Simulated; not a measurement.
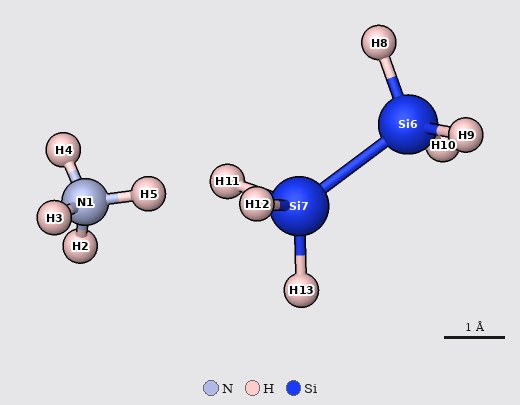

The starting structure (ball-and-stick view, seen at a tilt; atoms are numbered from 1 in the order of the input). Bond lengths as drawn: H–N 1.02 to 1.11 Å, H–Si 1.46 to 1.56 Å and Si–Si 2.32 Å.

## Geometry relaxation of Si₂NH₁₀ (charge +1)

- system: Si₂NH₁₀, charge +1, SMILES [NH4+].[SiH3][SiH3]
- method: RKS PBE-D4/def2-SVP

Figures and captions count atoms from 1; the log counts them from 0 in places.

Input
```yaml
crystal:
  periodic: [false, false, false]
  atoms:
    - {symbol: N, position_ang: [-0.072300, -0.089900, -2.858100]}
    - {symbol: H, position_ang: [-0.560500, -0.923600, -3.193700]}
    - {symbol: H, position_ang: [-0.574400, 0.747700, -3.165400]}
    - {symbol: H, position_ang: [0.882100, -0.076900, -3.225000]}
    - {symbol: H, position_ang: [-0.039700, -0.091100, -1.753100]}
    - {symbol: Si, position_ang: [0.742300, -0.158900, 2.782200]}
    - {symbol: Si, position_ang: [-0.651600, 0.275900, 0.983100]}
    - {symbol: H, position_ang: [2.070800, 0.346800, 2.434100]}
    - {symbol: H, position_ang: [0.230900, 0.507100, 3.974900]}
    - {symbol: H, position_ang: [0.811600, -1.606900, 2.972400]}
    - {symbol: H, position_ang: [0.037500, -0.092700, -0.369500]}
    - {symbol: H, position_ang: [-0.996700, 1.653800, 0.634700]}
    - {symbol: H, position_ang: [-1.880000, -0.491200, 0.783400]}
basis:
  gaussian: {orbitals: def2-SVP}
total_charge: 1
hamiltonian: {xc: pbe, dispersion: d4}
relax: {f_tol: 0.03, max_steps: 250}
```

Machine: 4 threads of Arm Neoverse V1, 23 GiB of memory available, shared host.

Launched with:
```bash
dft run in.yaml --threads 4 --pin off --events-out ev --progress --plain --max-ram 9574MiB
```

The program's output
```
Functional definition: PBE
  name "PBE"
  cite "Perdew, Burke & Ernzerhof, Phys. Rev. Lett. 77, 3865 (1996) doi:10.1103/PhysRevLett.77.3865"
  parent pbe
  parameter kappa = 0.804
  parameter beta = 0.06672455060314922
  exchange = pbe_x(kappa = kappa, mu = beta*pi^2/3)
  correlation = pbe_c(beta = beta)
1144 factors; their error is unknown
mean field evaluation 1: about -17375.4358 eV, gradient 6.5e1 eV
mean field evaluation 2: about -17366.5514 eV, gradient 8.9e1 eV
mean field evaluation 4: about -17384.1818 eV, gradient 2.8e0 eV
mean field evaluation 8: about -17384.2128 eV, gradient 1.7e-2 eV
mean field evaluation 16: about -17384.1284 eV, gradient 6.2e-5 eV
mean field -17384.12844268 eV, -638.8549368831 hartree, gradient 6.2e-5 eV, S^2 0.000000; 0 other end points of the search recorded, 0 dependent functions left out
the calculation of the forces begins
reference -17384.12848450 eV, -638.8549384199 hartree; 22, 22 occupied and 78, 78 virtual orbitals, 1144 factors
relax step   1: F+E_penalty+E_count = -17384.28451186 eV  Δ(F+E_penalty+E_count) = +0.000e0 eV  max|allowed force component| = 1.108e0 eV/Å  Δτ_max = 0.0000 Å  (25 SCF iters, accepted)
these checks for a lower state are left out or cut short: starts, cluster_reference, orbital_swaps, neighbouring_geometries, increment
1144 factors; their error is unknown
mean field -17384.27338838 eV, -638.8602635394 hartree, gradient 7.9e-6 eV, S^2 0.000000; 0 other end points of the search recorded, 0 dependent functions left out
[... from here on the field's lines of each further geometry are left out, up to the last ...]
relax step   2: F+E_penalty+E_count = -17384.43160072 eV  Δ(F+E_penalty+E_count) = -1.471e-1 eV  max|allowed force component| = 4.411e-1 eV/Å  Δτ_max = 0.1403 Å  (27 SCF iters, accepted)
relax step   3: F+E_penalty+E_count = -17384.43140910 eV  Δ(F+E_penalty+E_count) = +1.916e-4 eV  max|allowed force component| = 6.215e-1 eV/Å  Δτ_max = 0.1950 Å  (27 SCF iters, rejected (line search))
relax step   4: F+E_penalty+E_count = -17384.45718888 eV  Δ(F+E_penalty+E_count) = -2.559e-2 eV  max|allowed force component| = 5.945e-2 eV/Å  Δτ_max = 0.0975 Å  (27 SCF iters, accepted)
relax step   5: F+E_penalty+E_count = -17384.45950601 eV  Δ(F+E_penalty+E_count) = -2.317e-3 eV  max|allowed force component| = 3.398e-2 eV/Å  Δτ_max = 0.0567 Å  (27 SCF iters, accepted)
relax step   6: F+E_penalty+E_count = -17384.46106664 eV  Δ(F+E_penalty+E_count) = -1.561e-3 eV  max|allowed force component| = 5.535e-2 eV/Å  Δτ_max = 0.0987 Å  (27 SCF iters, accepted)
relax step   7: F+E_penalty+E_count = -17384.46165718 eV  Δ(F+E_penalty+E_count) = -5.905e-4 eV  max|allowed force component| = 6.387e-2 eV/Å  Δτ_max = 0.0328 Å  (27 SCF iters, accepted)
relax step   8: F+E_penalty+E_count = -17384.46257116 eV  Δ(F+E_penalty+E_count) = -9.140e-4 eV  max|allowed force component| = 7.026e-2 eV/Å  Δτ_max = 0.0348 Å  (29 SCF iters, accepted)
relax step   9: F+E_penalty+E_count = -17384.46314774 eV  Δ(F+E_penalty+E_count) = -5.766e-4 eV  max|allowed force component| = 3.793e-2 eV/Å  Δτ_max = 0.0439 Å  (27 SCF iters, accepted)
relax step  10: F+E_penalty+E_count = -17384.46352601 eV  Δ(F+E_penalty+E_count) = -3.783e-4 eV  max|allowed force component| = 4.153e-2 eV/Å  Δτ_max = 0.0533 Å  (27 SCF iters, accepted)
relax step  11: F+E_penalty+E_count = -17384.46379859 eV  Δ(F+E_penalty+E_count) = -2.726e-4 eV  max|allowed force component| = 3.972e-2 eV/Å  Δτ_max = 0.0226 Å  (28 SCF iters, accepted)
relax step  12: F+E_penalty+E_count = -17384.46407544 eV  Δ(F+E_penalty+E_count) = -2.769e-4 eV  max|allowed force component| = 3.017e-2 eV/Å  Δτ_max = 0.0295 Å  (28 SCF iters, accepted)
the calculation of the forces begins
reference -17384.30494453 eV, -638.8614232065 hartree; 22, 22 occupied and 78, 78 virtual orbitals, 1144 factors
relax step  13: F+E_penalty+E_count = -17384.46419548 eV  Δ(F+E_penalty+E_count) = -1.200e-4 eV  max|allowed force component| = 2.558e-2 eV/Å  Δτ_max = 0.0205 Å  (29 SCF iters, accepted)
```

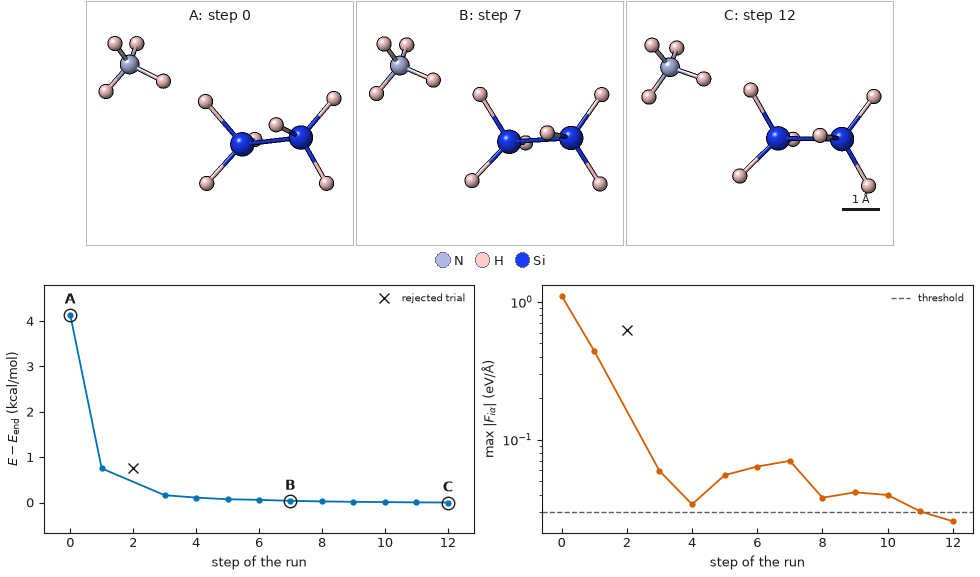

Frames of the relaxation (ball-and-stick view, seen at a tilt) above the curves, on which the letters mark them (the first geometry is step 0 here and step 1 in the log).

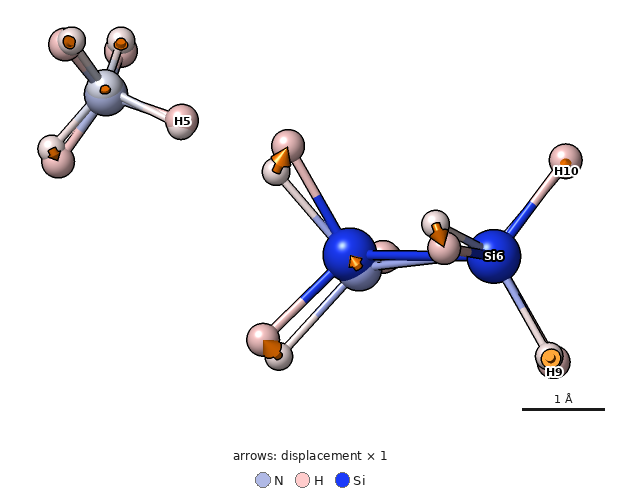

Start (faint) and end (solid) with the displacements as orange arrows, at true length (ball-and-stick view, seen at a tilt). The two geometries are laid on each other by the best rigid fit. After 12 geometry steps the energy has fallen by 4.14 kcal/mol. The largest force component goes from 1.1 to 0.026 eV/Å. The line search rejected the trial step at point 2 (counted from 0) and went back. H11 moves most after the best rigid fit: 0.38 Å. Largest moves by element: H 0.38 Å, Si 0.21 Å, N 0.11 Å. Among the contacts that change: Si7–H12 1.463 → 1.505 Å, Si6–Si7 2.317 → 2.359 Å, Si6–H10 1.462 → 1.500 Å, N1–H5 1.105 → 1.075 Å. Among the angles that change: H11–Si7–H12 96.9° → 103.7°, Si6–Si7–H12 120.2° → 115.1°, Si6–Si7–H13 120.9° → 115.9°. (Atoms are counted from 1 in the order of the input.)

```
1144 factors; their error is unknown
mean field -17384.30490341 eV, -638.8614216952 hartree, gradient 9.4e-6 eV, S^2 0.000000; 1 other end points of the search recorded, 0 dependent functions left out
the calculation of the forces begins
reference -17384.30494453 eV, -638.8614232065 hartree; 22, 22 occupied and 78, 78 virtual orbitals, 1144 factors
Total energy: -17384.46423660 eV, -638.8672770821 hartree
Atom 0 at    -0.174293    -0.062268    -2.836805 Å, force     0.013146    -0.006293    -0.025584 eV/Å
Atom 1 at    -0.724918    -0.870078    -3.180264 Å, force    -0.000580     0.001366     0.015299 eV/Å
Atom 2 at    -0.686665     0.814252    -3.042926 Å, force     0.002981     0.004477     0.000733 eV/Å
Atom 3 at     0.743895    -0.045566    -3.317506 Å, force    -0.014463     0.006754     0.015039 eV/Å
Atom 4 at    -0.025539    -0.149765    -1.775756 Å, force    -0.001781    -0.005357    -0.005301 eV/Å
Atom 5 at     0.719182    -0.141668     2.825789 Å, force    -0.022033    -0.005197    -0.008130 eV/Å
Atom 6 at    -0.499306     0.231355     0.840393 Å, force     0.007840    -0.003409     0.016540 eV/Å
Atom 7 at     2.034220     0.565400     2.688400 Å, force     0.012244     0.004626    -0.001725 eV/Å
Atom 8 at    -0.094274     0.422846     3.952123 Å, force     0.002247     0.001106    -0.001768 eV/Å
Atom 9 at     0.907143    -1.622609     2.970423 Å, force     0.001757    -0.001460     0.000271 eV/Å
Atom 10 at     0.305492    -0.361406    -0.333518 Å, force     0.003180    -0.000721     0.001638 eV/Å
Atom 11 at    -0.672569     1.677294     0.459864 Å, force    -0.002197     0.007622    -0.005339 eV/Å
Atom 12 at    -1.832367    -0.457689     0.749783 Å, force    -0.002343    -0.003516    -0.001674 eV/Å
Dipole moment:    -0.147961    -0.057876    -2.630522 e Å
```

Trajectory as extended XYZ (Å, eV, eV/Å), 8 of the 13 frames kept, from step=1 to step=13
```
13
Properties=species:S:1:pos:R:3:forces:R:3 step=1 energy=-17384.28451
N    -0.0723   -0.0899   -2.8581   -0.0086   0.0768   1.1085
H    -0.5605   -0.9236   -3.1937   -0.2480  -0.4425  -0.1526
H    -0.5744    0.7477   -3.1654   -0.2202   0.3999  -0.1986
H     0.8821   -0.0769   -3.2250    0.4942   0.0157  -0.2118
H    -0.0397   -0.0911   -1.7531   -0.0361  -0.0386  -0.5291
Si    0.7423   -0.1589    2.7822    0.0410  -0.0438  -0.1694
Si   -0.6516    0.2759    0.9831    0.2791  -0.1607  -0.8376
H     2.0708    0.3468    2.4341    0.6227   0.3079  -0.2040
H     0.2309    0.5071    3.9749   -0.3571   0.3802   0.5820
H     0.8116   -1.6069    2.9724   -0.0399  -0.7292   0.0573
H     0.0375   -0.0927   -0.3695    0.2444  -0.1119   0.2536
H    -0.9967    1.6538    0.6347   -0.1031   0.8565   0.1073
H    -1.8800   -0.4912    0.7834   -0.6685  -0.5101   0.1944
13
Properties=species:S:1:pos:R:3:forces:R:3 step=3 energy=-17384.43141 accepted=F
N    -0.0655   -0.0941   -2.9006    0.2041   0.1077   0.5632
H    -0.5836   -0.9229   -3.2466    0.0065   0.0197   0.0338
H    -0.5946    0.7718   -3.1472    0.1981  -0.2560   0.0880
H     0.8785   -0.0718   -3.3420   -0.2417   0.0388   0.0770
H     0.0467   -0.1559   -1.8096   -0.2128   0.1254  -0.6215
Si    0.7453   -0.1583    2.7882   -0.0716   0.0324  -0.0338
Si   -0.6782    0.2870    0.9588    0.0706  -0.0347  -0.0555
H     2.0955    0.3899    2.4310    0.0155   0.0035   0.0200
H     0.1722    0.5310    3.9895    0.0101  -0.0125   0.0223
H     0.7922   -1.6462    2.9680    0.0197  -0.0091   0.0106
H     0.1226   -0.1416   -0.2973   -0.0400  -0.0009  -0.0862
H    -0.9907    1.7410    0.7202    0.0105  -0.0535  -0.0133
H    -1.9403   -0.5299    0.8876    0.0311   0.0392  -0.0045
13
Properties=species:S:1:pos:R:3:forces:R:3 step=4 energy=-17384.45719
N    -0.0788   -0.0868   -2.8704    0.0000  -0.0030   0.0087
H    -0.5643   -0.9369   -3.2089   -0.0111  -0.0078   0.0069
H    -0.5738    0.7532   -3.2189   -0.0182   0.0219  -0.0025
H     0.8935   -0.0837   -3.2277    0.0131   0.0009   0.0085
H    -0.0674   -0.0810   -1.7956    0.0135  -0.0124   0.0060
Si    0.7499   -0.1619    2.7744    0.0167  -0.0069   0.0143
Si   -0.6614    0.2814    0.9373    0.0305  -0.0082  -0.0595
H     2.0980    0.4154    2.4518   -0.0090   0.0083   0.0007
H     0.1581    0.4910    3.9880   -0.0128  -0.0057  -0.0117
H     0.8348   -1.6514    2.9376   -0.0038   0.0077  -0.0070
H     0.1059   -0.1687   -0.3284   -0.0260   0.0079   0.0241
H    -0.9539    1.7343    0.6809    0.0097  -0.0042   0.0021
H    -1.9406   -0.5047    0.8799   -0.0027   0.0014   0.0092
13
Properties=species:S:1:pos:R:3:forces:R:3 step=6 energy=-17384.46107
N    -0.1045   -0.0898   -2.8561   -0.0102   0.0072   0.0428
H    -0.6052   -0.9268   -3.2068    0.0111   0.0175  -0.0045
H    -0.6067    0.7654   -3.1602    0.0292  -0.0406   0.0179
H     0.8593   -0.0794   -3.2373   -0.0250   0.0033  -0.0091
H    -0.0618   -0.1232   -1.7799   -0.0136   0.0182  -0.0503
Si    0.7490   -0.1598    2.7783   -0.0047   0.0385   0.0423
Si   -0.6147    0.2819    0.9065   -0.0263   0.0242   0.0352
H     2.0702    0.5228    2.5517   -0.0553  -0.0318   0.0111
H     0.0383    0.4019    3.9781    0.0426  -0.0290  -0.0405
H     0.9146   -1.6487    2.8818    0.0040   0.0264   0.0004
H     0.1255   -0.2549   -0.3322    0.0236  -0.0213  -0.0373
H    -0.8248    1.7404    0.5988    0.0057  -0.0183  -0.0035
H    -1.9391   -0.4297    0.8773    0.0189   0.0058  -0.0044
13
Properties=species:S:1:pos:R:3:forces:R:3 step=8 energy=-17384.46257
N    -0.1222   -0.0831   -2.8523   -0.0037   0.0116   0.0703
H    -0.6332   -0.9149   -3.1991    0.0021   0.0028  -0.0025
H    -0.6278    0.7757   -3.1374    0.0135  -0.0162   0.0052
H     0.8321   -0.0721   -3.2558   -0.0092   0.0027  -0.0074
H    -0.0558   -0.1245   -1.7776   -0.0061  -0.0013  -0.0576
Si    0.7362   -0.1531    2.7942    0.0208   0.0072   0.0192
Si   -0.5891    0.2733    0.8914   -0.0031  -0.0036  -0.0113
H     2.0526    0.5389    2.5862   -0.0153  -0.0064   0.0033
H     0.0148    0.3931    3.9914    0.0009  -0.0049  -0.0262
H     0.9194   -1.6392    2.8933   -0.0043   0.0056  -0.0006
H     0.1714   -0.2914   -0.3270    0.0034   0.0023   0.0028
H    -0.7811    1.7264    0.5503   -0.0006  -0.0050   0.0039
H    -1.9170   -0.4291    0.8424    0.0016   0.0052   0.0010
13
Properties=species:S:1:pos:R:3:forces:R:3 step=10 energy=-17384.46353
N    -0.1509   -0.0737   -2.8393    0.0175   0.0094   0.0108
H    -0.6812   -0.8925   -3.1884   -0.0010   0.0021   0.0082
H    -0.6624    0.7950   -3.0800    0.0139  -0.0143   0.0041
H     0.7856   -0.0572   -3.2838   -0.0279   0.0066   0.0127
H    -0.0411   -0.1431   -1.7705   -0.0036  -0.0039  -0.0323
Si    0.7272   -0.1471    2.8099   -0.0119   0.0020  -0.0126
Si   -0.5431    0.2564    0.8636    0.0415  -0.0221  -0.0407
H     2.0365    0.5662    2.6457    0.0053   0.0044   0.0014
H    -0.0514    0.3907    3.9726    0.0000   0.0016   0.0045
H     0.9282   -1.6299    2.9165   -0.0051   0.0004   0.0032
H     0.2435   -0.3422   -0.3257   -0.0304   0.0238   0.0327
H    -0.7110    1.7045    0.4868    0.0015  -0.0081   0.0072
H    -1.8800   -0.4271    0.7927    0.0001  -0.0018   0.0009
13
Properties=species:S:1:pos:R:3:forces:R:3 step=11 energy=-17384.46380
N    -0.1590   -0.0703   -2.8372    0.0220   0.0049  -0.0130
H    -0.6962   -0.8849   -3.1859   -0.0011   0.0025   0.0117
H    -0.6715    0.8015   -3.0640    0.0125  -0.0109   0.0038
H     0.7711   -0.0527   -3.2951   -0.0305   0.0075   0.0174
H    -0.0349   -0.1479   -1.7710   -0.0050  -0.0028  -0.0216
Si    0.7250   -0.1445    2.8151   -0.0211  -0.0062  -0.0180
Si   -0.5282    0.2478    0.8550    0.0397  -0.0112  -0.0263
H     2.0349    0.5693    2.6627    0.0090   0.0063  -0.0011
H    -0.0686    0.3982    3.9653    0.0001   0.0027   0.0060
H     0.9239   -1.6266    2.9306   -0.0009  -0.0025   0.0059
H     0.2636   -0.3517   -0.3293   -0.0247   0.0189   0.0337
H    -0.6942    1.6956    0.4762   -0.0002  -0.0046   0.0006
H    -1.8658   -0.4335    0.7778    0.0002  -0.0048   0.0008
13
Properties=species:S:1:pos:R:3:forces:R:3 step=13 energy=-17384.46420
N    -0.1743   -0.0623   -2.8368    0.0131  -0.0063  -0.0256
H    -0.7249   -0.8701   -3.1803   -0.0006   0.0014   0.0153
H    -0.6867    0.8143   -3.0429    0.0030   0.0045   0.0007
H     0.7439   -0.0456   -3.3175   -0.0145   0.0068   0.0150
H    -0.0255   -0.1498   -1.7758   -0.0018  -0.0054  -0.0053
Si    0.7192   -0.1417    2.8258   -0.0220  -0.0052  -0.0081
Si   -0.4993    0.2314    0.8404    0.0078  -0.0034   0.0165
H     2.0342    0.5654    2.6884    0.0122   0.0046  -0.0017
H    -0.0943    0.4228    3.9521    0.0022   0.0011  -0.0018
H     0.9071   -1.6226    2.9704    0.0018  -0.0015   0.0003
H     0.3055   -0.3614   -0.3335    0.0032  -0.0007   0.0016
H    -0.6726    1.6773    0.4599   -0.0022   0.0076  -0.0053
H    -1.8324   -0.4577    0.7498   -0.0023  -0.0035  -0.0017
```

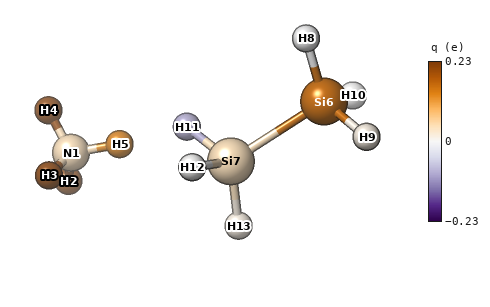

Mulliken charges, as the colour of each atom (ball-and-stick view, seen at a tilt; atoms are numbered from 1 in the order of the input; Mulliken charges depend strongly on the basis). By element: N +0.05, H −0.09 to +0.22 and Si +0.04 to +0.17 e.

Summary

```csv
quantity,value
outcome,converged
total energy,−17384.4642 eV
mean-field energy,−17384.3049 eV
dispersion energy,−0.1593 eV
SCF solution under orbital rotations,stable
largest force (length of the vector) at the end,0.029 eV/Å
wall time,13 s (CPU time 45 s)
peak memory,0.14 GiB
```
